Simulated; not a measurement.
## F_i (6-fold void) (−1) in a 60-atom cell of CsCaF3 (Pm-3m)

Wanted: the geometry of F_i (6-fold void) at charge −1 in CsCaF3 (Pm-3m), and the states that it brings. We take a cell of 60 host atoms with 1 F put in.

Method: plane-wave PAW DFT, PBEsol; relaxation and single points of a defect supercell at fixed charge in a uniform background.

**1. The starting structure**

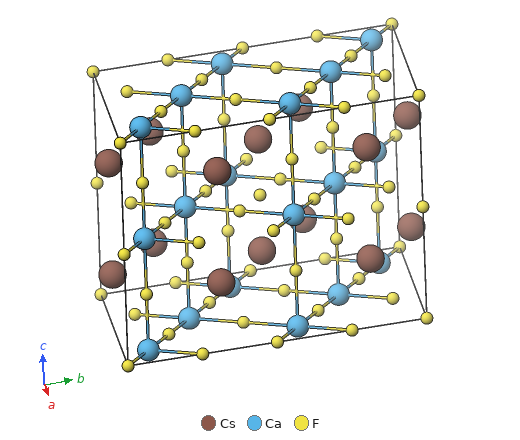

The cell as given, slightly off an axis (caesium brown, calcium blue, fluorine yellow). Some periodic images of atoms are drawn too.

The cell holds 61 atoms: 12 Cs, 12 Ca and 37 F. Its edges and angles: a = 10.048 Å, b = 12.710 Å, c = 8.987 Å, α = 90.0°, β = 90.0°, γ = 108.4°. It derives from CsCaF3 (space group Pm-3m). Nearest the centre at fractional (0.667, 0.667, 0.250): F61 at 0.00 Å, F39 at 2.25 Å, F42 at 2.25 Å, Cs33 at 2.25 Å, Cs48 at 2.25 Å, F41 at 2.25 Å, F38 at 2.25 Å, Ca36 at 3.18 Å. The cell carries charge −1.

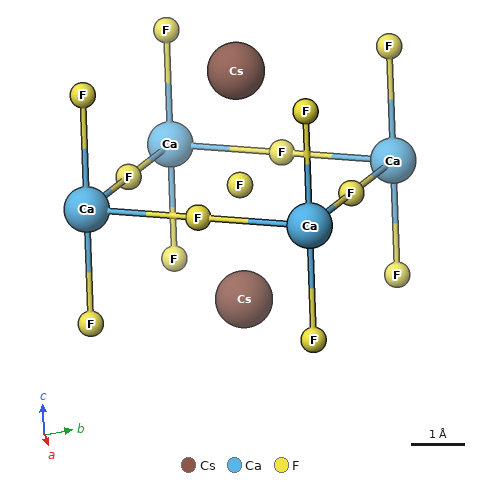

The atoms within 5 Å of the centre.

Coordinates:

```xyz
61
Lattice="8.9875 4.4937 0.0000 -8.9875 8.9875 0.0000 0.0000 0.0000 8.9875" Properties=species:S:1:pos:R:3 pbc="T T T"
Cs    0.0000    0.0000    0.0000
Cs    0.0000    4.4937    0.0000
Cs    4.4937    4.4937    0.0000
Ca   -2.2469    2.2469    2.2469
Ca    2.2469    2.2469    2.2469
Ca    2.2469    6.7406    2.2469
F     0.0000    2.2469    2.2469
F     4.4937    2.2469    2.2469
F     4.4937    6.7406    2.2469
F    -2.2469    4.4937    2.2469
F     2.2469    4.4937    2.2469
F     6.7406    4.4937    2.2469
F    -2.2469    2.2469    0.0000
F     2.2469    2.2469    0.0000
F     2.2469    6.7406    0.0000
Cs    0.0000    0.0000    4.4937
Cs    0.0000    4.4937    4.4937
Cs    4.4937    4.4937    4.4937
Ca   -2.2469    2.2469    6.7406
Ca    2.2469    2.2469    6.7406
Ca    2.2469    6.7406    6.7406
F     0.0000    2.2469    6.7406
F     4.4937    2.2469    6.7406
F     4.4937    6.7406    6.7406
F    -2.2469    4.4937    6.7406
F     2.2469    4.4937    6.7406
F     6.7406    4.4937    6.7406
F    -2.2469    2.2469    4.4937
F     2.2469    2.2469    4.4937
F     2.2469    6.7406    4.4937
Cs   -4.4937    4.4937    0.0000
Cs   -4.4937    8.9875    0.0000
Cs    0.0000    8.9875    0.0000
Ca   -6.7406    6.7406    2.2469
Ca   -2.2469    6.7406    2.2469
Ca   -2.2469   11.2343    2.2469
F    -4.4937    6.7406    2.2469
F     0.0000    6.7406    2.2469
F     0.0000   11.2343    2.2469
F    -6.7406    8.9875    2.2469
F    -2.2469    8.9875    2.2469
F     2.2469    8.9875    2.2469
F    -6.7406    6.7406    0.0000
F    -2.2469    6.7406    0.0000
F    -2.2469   11.2343    0.0000
Cs   -4.4937    4.4937    4.4937
Cs   -4.4937    8.9875    4.4937
Cs    0.0000    8.9875    4.4937
Ca   -6.7406    6.7406    6.7406
Ca   -2.2469    6.7406    6.7406
Ca   -2.2469   11.2343    6.7406
F    -4.4937    6.7406    6.7406
F     0.0000    6.7406    6.7406
F     0.0000   11.2343    6.7406
F    -6.7406    8.9875    6.7406
F    -2.2469    8.9875    6.7406
F     2.2469    8.9875    6.7406
F    -6.7406    6.7406    4.4937
F    -2.2469    6.7406    4.4937
F    -2.2469   11.2343    4.4937
F     0.0000    8.9875    2.2469
```

Known beforehand: the electronic dielectric constant, 2.41, and the static one, 9.75, from a response run on this crystal (DFPT, PBEsol) at that run's own cell.

The cell's shortest repeat is 9.0 Å.

**2. Relaxing the atoms, PBEsol**

Random displacements of about 0.05 Å break the site symmetry at the start, so that the relaxation can reach a distorted minimum if there is one. Forces are taken at one point at (¼, ¼, ¼). The cell holds 1 electron more than the neutral one, with a uniform background that keeps it neutral on the whole.

The input, qm1.relax/input.yaml:

```yaml
crystal:
  lattice:
    - [8.98746522, 4.49373261, 0.0]
    - [-4.49373261, 4.49373261, 0.0]
    - [0.0, 0.0, 4.49373261]
  atoms:
    - { symbol: Cs, position: [0.0, 0.0, 0.0] }
    - { symbol: Cs, position: [0.33333333, 0.66666667, 0.0] }
    - { symbol: Cs, position: [0.66666667, 0.33333333, 0.0] }
    - { symbol: Ca, position: [0.0, 0.5, 0.5] }
    - { symbol: Ca, position: [0.33333333, 0.16666667, 0.5] }
    - { symbol: Ca, position: [0.66666667, 0.83333333, 0.5] }
    - { symbol: F, position: [0.16666667, 0.33333333, 0.5] }
    - { symbol: F, position: [0.5, 0.0, 0.5] }
    - { symbol: F, position: [0.83333333, 0.66666667, 0.5] }
    - { symbol: F, position: [0.16666667, 0.83333333, 0.5] }
    - { symbol: F, position: [0.5, 0.5, 0.5] }
    - { symbol: F, position: [0.83333333, 0.16666667, 0.5] }
    - { symbol: F, position: [0.0, 0.5, 0.0] }
    - { symbol: F, position: [0.33333333, 0.16666667, 0.0] }
    - { symbol: F, position: [0.66666667, 0.83333333, 0.0] }
  supercell: [1, 2, 2]
  defects:
    - { interstitial: { symbol: F, position: [0.666667, 0.666667, 0.25] } }
total_charge: -1
basis:
  ecutwfc: 420
  xc_grid: 2
hamiltonian:
  xc: pbesol
kpoints:
  mp_grid: { grid: [1, 1, 1], shift: [0.25, 0.25, 0.25] }
scf:
  occupations: { method: fixed }
  max_iter: 60
output:
  forces: true
  charged_corrections: { epsilon: 2.41, static_epsilon: 9.75 }
relax:
  f_tol: 0.02
  max_steps: 80
  random_displacement: { amplitude: 0.05, seed: 2315 }
checkpoint:
  write: "../qm1.relax.run"
  compress: false
  write_wavefunctions: true
  write_every: 100000
```

Command:

```sh
dft run input.yaml --threads 4 --pin off --max-ram 7536MiB --backend cpu --events-out ev --progress --plain --runs-dir out
```

Numbers of over 12 decimals in the logs are rounded to 6 here.

The log of the run:

```text
[... repeated set-up lines and file paths are left out, and long positions are rounded to six places ...]
Engine: dft, aarch64-unknown-linux-gnu
Pseudopotentials: kind: paw
Pseudopotential: Cs, paw, valence charge 9, recommended cutoff 420 eV (normal), Cs.paw
Pseudopotential: Ca, paw, valence charge 10, recommended cutoff 420 eV (normal), Ca.paw
Pseudopotential: F, paw, valence charge 7, recommended cutoff 420 eV (normal), F.paw
Functional definition: PBEsol
  exchange = pbesol_x
  correlation = pbesol_c
Crystal: 61 atoms, lattice volume = 1088.937 Å³
Basis set: ecut = 420 eV, 21293 PW (Γ), exchange–correlation on 144×180×128 points (8 copies of the dense FFT grid, shifted against one another)
Bands: 305, of which v1, the nominal top of the filled ones, is band 244 counted from 1 (243 counted from 0)
Symmetry: 1 space group operations
k-points: 1
Non-local potential: Cs, projectors of the file, l = 0: 3, l = 1: 2, l = 2: 2, l = 3: 2
Non-local potential: Ca, projectors of the file, l = 0: 3, l = 1: 2, l = 2: 2
Non-local potential: F, projectors of the file, l = 0: 2, l = 1: 2, l = 2: 1
PAW form: soft (Blöchl's): semilocal exchange-correlation on the pseudo side does not see the compensation charge
PAW frozen core: Cs, regenerated for the run's functional, and the local potential with it (the file was generated under x = pbe(κ = 0.804, μ = 0.219515), c = pbe(β = 0.066725))
PAW frozen core: Ca, regenerated for the run's functional, and the local potential with it (the file was generated under x = pbe(κ = 0.804, μ = 0.219515), c = pbe(β = 0.066725))
PAW frozen core: F, regenerated for the run's functional, and the local potential with it (the file was generated under x = pbe(κ = 0.804, μ = 0.219515), c = pbe(β = 0.066725))
PAW one-centre angular grid: Cs, 194 points (default); XC on 64 Gauss nodes
PAW one-centre angular grid: Ca, 110 points (default); XC on 64 Gauss nodes
PAW one-centre angular grid: F, 110 points (default); XC on 64 Gauss nodes
Initial density: superposition of atomic densities (neutral atoms scaled as one to the charged cell's electrons: chi_scale 0, normalization atom), corrected by the library's trained network
Initial wavefunctions: pseudopotential atomic-orbital guess
Functional: x = pbesol(κ = 0.804, μ = 0.123457), c = pbesol(β = 0.046)
SCF iter   1: F=—  HF=-118268.941656 eV  |F-HF|=—  |Δ(HF+E_count)|=         —  Δρ=1.76e-2  dr2=2.27e0  ethr=1.77e-3  ⟨swp⟩=7.0  Hψ=912  notcnv=0  defer=59
preconditioner: auto → Resta (q_TF=auto, 2.387 Å⁻¹)  ε∞=3.1  [insulator: Δε(μ)=4.421 eV  Ē_g=16.866 eV  n_scr=252 (ndim 8)  ℏωp=24.2 eV  f_vac=0.027  ε∞_Penn≈3.1]
SCF iter   2: F=—  HF=-118268.327345 eV  |F-HF|=—  |Δ(HF+E_count)|=   6.14e-1  Δρ=4.69e-3  dr2=1.42e-1  ethr=4.64e-4  ⟨swp⟩=5.0  Hψ=567  notcnv=0  defer=59
SCF iter   3: F=—  HF=-118268.295373 eV  |F-HF|=—  |Δ(HF+E_count)|=   3.20e-2  Δρ=1.38e-3  dr2=3.04e-2  ethr=2.90e-5  ⟨swp⟩=4.0  Hψ=664  notcnv=0  defer=59
SCF iter   4: F=—  HF=-118268.290048 eV  |F-HF|=—  |Δ(HF+E_count)|=   5.33e-3  Δρ=4.57e-4  dr2=2.30e-3  ethr=6.23e-6  ⟨swp⟩=6.0  Hψ=501  notcnv=0  defer=59
SCF iter   5: F=—  HF=-118268.290668 eV  |F-HF|=—  |Δ(HF+E_count)|=   6.20e-4  Δρ=3.69e-4  dr2=9.07e-4  ethr=4.72e-7  ⟨swp⟩=2.0  Hψ=528  notcnv=0  defer=59
SCF iter   6: F=—  HF=-118268.290476 eV  |F-HF|=—  |Δ(HF+E_count)|=   1.91e-4  Δρ=4.70e-5  dr2=2.13e-5  ethr=1.86e-7  ⟨swp⟩=3.0  Hψ=453  notcnv=0  defer=59
SCF iter   7: F=-118268.290493 eV  HF=-118268.290494 eV  |F-HF|=4.60e-7  |Δ(HF+E_count)|=   1.75e-5  Δρ=1.53e-5  dr2=1.71e-6  ethr=2.05e-9  ⟨swp⟩=4.0  Hψ=953  notcnv=0
SCF 1 converged in 7 iterations: F = -118268.290493 eV  dr2 = 1.71e-6
  greatest PAW one-centre occupation: 0.996 electrons in one spin orbital (limit 2), on the Ca atom at site 20 (counted from 0), in its partial waves of l = 0
relax step   1: F+E_penalty+E_count = -118268.29049330 eV  Δ(F+E_penalty+E_count) = +0.000e0 eV  max|allowed force component| = 2.491e0 eV/Å  Δτ_max = 0.0000 Å  (7 SCF iters, dr2 threshold 1.00e-5 eV, accepted)
[... the SCF cycles and remarks between the steps are left out from here to the last step ...]
relax step   2: F+E_penalty+E_count = -118270.33914129 eV  Δ(F+E_penalty+E_count) = -2.049e0 eV  max|allowed force component| = 1.279e0 eV/Å  Δτ_max = 0.1950 Å  (6 SCF iters, dr2 threshold 1.00e-4 eV, accepted)
relax step   3: F+E_penalty+E_count = -118271.21218637 eV  Δ(F+E_penalty+E_count) = -8.730e-1 eV  max|allowed force component| = 4.309e-1 eV/Å  Δτ_max = 0.1993 Å  (5 SCF iters, dr2 threshold 1.00e-4 eV, accepted)
relax step   4: F+E_penalty+E_count = -118271.44525847 eV  Δ(F+E_penalty+E_count) = -2.331e-1 eV  max|allowed force component| = 1.903e-1 eV/Å  Δτ_max = 0.1950 Å  (7 SCF iters, dr2 threshold 2.11e-5 eV, accepted)
relax step   5: F+E_penalty+E_count = -118271.53902245 eV  Δ(F+E_penalty+E_count) = -9.376e-2 eV  max|allowed force component| = 2.814e-1 eV/Å  Δτ_max = 0.2000 Å  (7 SCF iters, dr2 threshold 4.11e-6 eV, accepted)
relax step   6: F+E_penalty+E_count = -118271.63949627 eV  Δ(F+E_penalty+E_count) = -1.005e-1 eV  max|allowed force component| = 2.197e-1 eV/Å  Δτ_max = 0.2000 Å  (6 SCF iters, dr2 threshold 1.54e-5 eV, accepted)
relax step   7: F+E_penalty+E_count = -118271.75806160 eV  Δ(F+E_penalty+E_count) = -1.186e-1 eV  max|allowed force component| = 1.600e-1 eV/Å  Δτ_max = 0.1954 Å  (6 SCF iters, dr2 threshold 2.94e-5 eV, accepted)
relax step   8: F+E_penalty+E_count = -118271.84630051 eV  Δ(F+E_penalty+E_count) = -8.824e-2 eV  max|allowed force component| = 2.931e-2 eV/Å  Δτ_max = 0.1847 Å  (7 SCF iters, dr2 threshold 1.36e-5 eV, accepted)
SCF iter   1: F=—  HF=-118271.853193 eV  |F-HF|=—  |Δ(HF+E_count)|=         —  Δρ=1.34e-3  dr2=1.19e-2  ethr=2.56e-5  ⟨swp⟩=5.0  Hψ=624  notcnv=0  defer=59
SCF iter   2: F=—  HF=-118271.849349 eV  |F-HF|=—  |Δ(HF+E_count)|=   3.84e-3  Δρ=5.77e-4  dr2=2.24e-3  ethr=2.43e-6  ⟨swp⟩=2.0  Hψ=522  notcnv=0  defer=59
SCF iter   3: F=—  HF=-118271.848612 eV  |F-HF|=—  |Δ(HF+E_count)|=   7.38e-4  Δρ=1.20e-4  dr2=8.65e-5  ethr=4.60e-7  ⟨swp⟩=2.0  Hψ=452  notcnv=0  defer=59
SCF iter   4: F=—  HF=-118271.847986 eV  |F-HF|=—  |Δ(HF+E_count)|=   6.25e-4  Δρ=5.68e-5  dr2=2.25e-5  ethr=1.77e-8  ⟨swp⟩=3.0  Hψ=480  notcnv=0  defer=56
SCF iter   5: F=—  HF=-118271.847985 eV  |F-HF|=—  |Δ(HF+E_count)|=   1.32e-6  Δρ=1.51e-5  dr2=2.28e-6  ethr=4.61e-9  ⟨swp⟩=2.0  Hψ=452  notcnv=0  defer=56
SCF iter   6: F=—  HF=-118271.847985 eV  |F-HF|=—  |Δ(HF+E_count)|=   5.77e-7  Δρ=3.85e-6  dr2=1.74e-7  ethr=4.67e-10  ⟨swp⟩=2.0  Hψ=451  notcnv=0  defer=56
SCF iter   7: F=-118271.847985 eV  HF=-118271.847985 eV  |F-HF|=3.07e-8  |Δ(HF+E_count)|=   8.95e-8  Δρ=2.58e-6  dr2=4.42e-8  ethr=2.05e-11  ⟨swp⟩=4.0  Hψ=987  notcnv=0
SCF 9 converged in 7 iterations: F = -118271.847985 eV  dr2 = 4.42e-8
relax step   9: F+E_penalty+E_count = -118271.84798544 eV  Δ(F+E_penalty+E_count) = -1.685e-3 eV  max|allowed force component| = 5.694e-3 eV/Å  Δτ_max = 0.0253 Å  (7 SCF iters, accepted)
NSCF: frozen V_eff on 1 k-points
the band table was solved once a step of the walk had ended and its energy, with any forces and stress, was formed, with the checks that follow a solve (1365 applications of the Hamiltonian). They found nothing against the state; [...]
SCF converged after 7 iterations
Free energy (F): -118271.847985 eV
Harris-Foulkes:  -118271.847985 eV  (|F-HF|=3.07e-8)
Internal energy: -118271.847985 eV  (E = F + TS)
E sigma→0 (E₀):  -118271.847985 eV
Fermi energy:    3.909024 eV
--- Per-component energies (eV) ---
  E_band       = -2947.660614
  E_kinetic    = 12727.133215
  E_local      = -34654.692596  (includes V_loc(G=0)·N_el)
  E_nonlocal   = 3878.997575
  E_hartree    = 12972.162216
  E_xc         = -6658.425690
  E_vxc        = -7371.164551  (∫ρ·V_xc dr)
  E_paw        = -77008.112687  (= ΣΔE_a)
  E_vpaw       = -3472.310494  (= ΣTr[D̂ρ^β])
  E_aug_tail   = 0.075192  (compensation charges beyond the density's cutoff)
  E_ewald      = -29533.711040
  E_core_change = 4.725830  (= ΣΔE_core)
  E_smearing   = -0.000000  (= −TS)
  E_closure    = -0.000000  (closes the sum)
  E_deformation_potential = -14.698981  (in the stress; not in F)
  Σ components = -118271.847985   (vs F -118271.847985, Δ=0.00e0)
--- Forces (eV/Å), atoms counted from 1 ---
  atom   1  Cs    -0.00073458     0.00267034    -0.00015921
  atom   2  Cs     0.00004395    -0.00191776    -0.00172422
  [... 3 atoms left out ...]
  atom   6  Ca     0.00139385    -0.00325556     0.00011798
  [... 26 atoms left out ...]
  atom  33  Cs    -0.00025505     0.00016032     0.00049982
  atom  34  Ca     0.00099753     0.00224703     0.00039960
  [... 1 atom left out ...]
  atom  36  Ca     0.00041217     0.00559892     0.00040111
  [... 1 atom left out ...]
  atom  38  F     -0.00118522    -0.00299559     0.00166536
  atom  39  F     -0.00043984    -0.00329470    -0.00031287
  [... 1 atom left out ...]
  atom  41  F      0.00210654    -0.00161167    -0.00040008
  atom  42  F     -0.00168177     0.00096483    -0.00020463
  [... 5 atoms left out ...]
  atom  48  Cs     0.00056946    -0.00064350    -0.00215693
  [... 12 atoms left out ...]
  atom  61  F      0.00053379    -0.00030968     0.00170855
  max |Σ_I F_I| component: 5.92e-5 eV/Å
--- Charged-cell corrections in eV (Makov–Payne, q = -1.000 e, ε = 9.750) ---
  F (periodic)     = -118271.847985  (uncorrected; the corrections below are reported, never added to it)
  E_corr1          = +0.199289  (monopole, q²α_M/2εL)
  F Makov-Payne    = -118271.648696  (F + E_corr1; no measured alignment; for a localised charge, not one spread in a band: unchecked)
  no potential alignment in this run, which stands beside a crystal: run the host's input off dft write-host-input, and read the two finished runs by dft place-levels (neither reads a slab, a wire or a sheet, whose cell leaves a vacuum)
--- Band table (eV) ---
  k-point 0: bands = ["-32.7808", "-32.7767", "-32.7736", "-32.7705", [... 297 left out ...] "12.6866", "12.7337", "12.7685", "12.8519"]
--- Relaxed structure (9 steps of the walk, 9 accepted, 0 SCFs on fresh bases) ---
  F+E_penalty+E_count = -118271.84798544 eV   max|allowed force component| = 5.694e-3 eV/Å
  atoms:
    - { symbol: Cs, position: [0.002680, 0.003238, 0.004012] }
    - { symbol: Cs, position: [0.326363, 0.328022, -0.016282] }
    [... 3 atoms left out ...]
    - { symbol: Ca, position: [0.648675, 0.430203, 0.250256] }
    [... 26 atoms left out ...]
    - { symbol: Cs, position: [0.679145, 0.678619, -0.016624] }
    - { symbol: Ca, position: [0.005906, 0.749645, 0.250260] }
    [... 1 atom left out ...]
    - { symbol: Ca, position: [0.668705, 0.918358, 0.250273] }
    [... 1 atom left out ...]
    - { symbol: F, position: [0.413049, 0.414586, 0.250191] }
    - { symbol: F, position: [0.842472, 0.840021, 0.250299] }
    [... 1 atom left out ...]
    - { symbol: F, position: [0.487681, 0.764476, 0.250321] }
    - { symbol: F, position: [0.857722, 0.578318, 0.250275] }
    [... 5 atoms left out ...]
    - { symbol: Cs, position: [0.679090, 0.678642, 0.517164] }
    [... 12 atoms left out ...]
    - { symbol: F, position: [0.593007, 0.592774, 0.250226] }
```

Run time: 1.8 min. Hardware: 4 threads of Arm Neoverse V2, shared host; peak memory 2.1 GiB.

Relaxation path:

```
step  energy less that of the first step (eV)  largest force component (eV/Å)
   1                                   0.0000                          2.4911
   2                                  -2.0486                          1.2786
   3                                  -2.9217                          0.4309
   4                                  -3.1548                          0.1903
   5                                  -3.2485                          0.2814
   6                                  -3.3490                          0.2197
   7                                  -3.4676                          0.1600
   8                                  -3.5558                          0.0293
   9                                  -3.5575                          0.0057
```

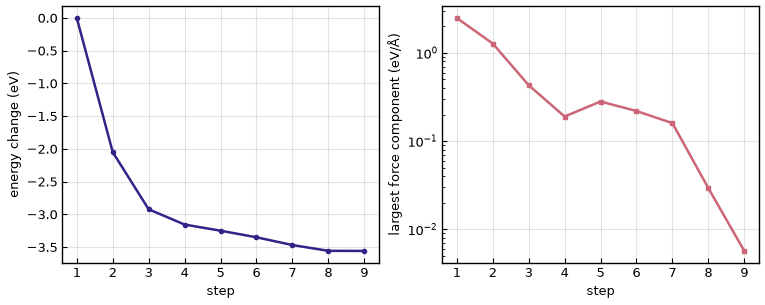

Energy and largest force along the relaxation.

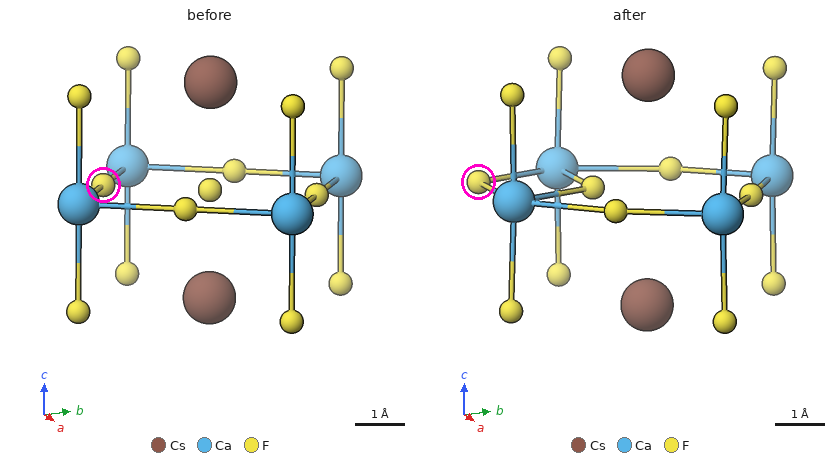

Before and after: the atoms that start within 5 Å of the centre. F38, which moves most, is ringed if it is among them.

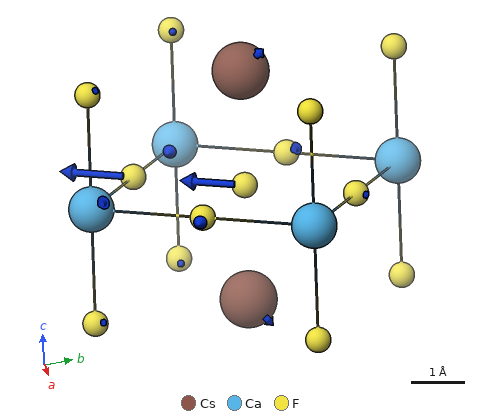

Displacements in the relaxation from the typed sites near the centre, exaggerated, the mean shift taken out; the longest in the cell stands for 1.16 Å.

The atoms that moved most (Å, from the sites as typed, ahead of the random displacement, the mean shift of all atoms taken out):

```
atom      dx      dy      dz  length
 F38  -0.009  -1.164  -0.001   1.164
 F61   0.007  -1.000   0.000   1.001
 Ca6  -0.278   0.035   0.000   0.280
Ca35   0.277   0.042   0.000   0.280
 F42   0.270   0.059   0.000   0.276
 F10  -0.266   0.013   0.000   0.266
 F41  -0.236   0.069   0.000   0.246
 F11   0.230   0.005   0.000   0.230
```

The largest force component ends at 0.0057 eV/Å, within the tolerance of 0.02 eV/Å. The energy fell by 3.56 eV, counted from the randomly displaced start.

Neighbours of F61 at the end:

```
atom  distance (Å)
 Ca6         2.305
Ca35         2.315
 F38         2.410
Cs33         2.664
Cs48         2.664
 F41         2.710
 F42         2.724
 F39         3.343
 F30         3.354
 F15         3.354
 F44         3.359
 F59         3.359
```

[end of part 1 of 2]

[Logs are printed without paths, hosts, clocks, repeated set-up lines and the standing remarks that a program may print on its own settings, such as how far it seeks lower states.]

[Hosts, paths, dates, database ids (printed as entryN), source tags and the programs' standing remarks are cut or masked in the printed files.]

[A defect's name tells the site on which it was built; relaxed atoms can leave that site.]

[For some hosts the program warned that the k-mesh of the response run may be too coarse for force constants and the static dielectric constant; such warnings are not shown here.]
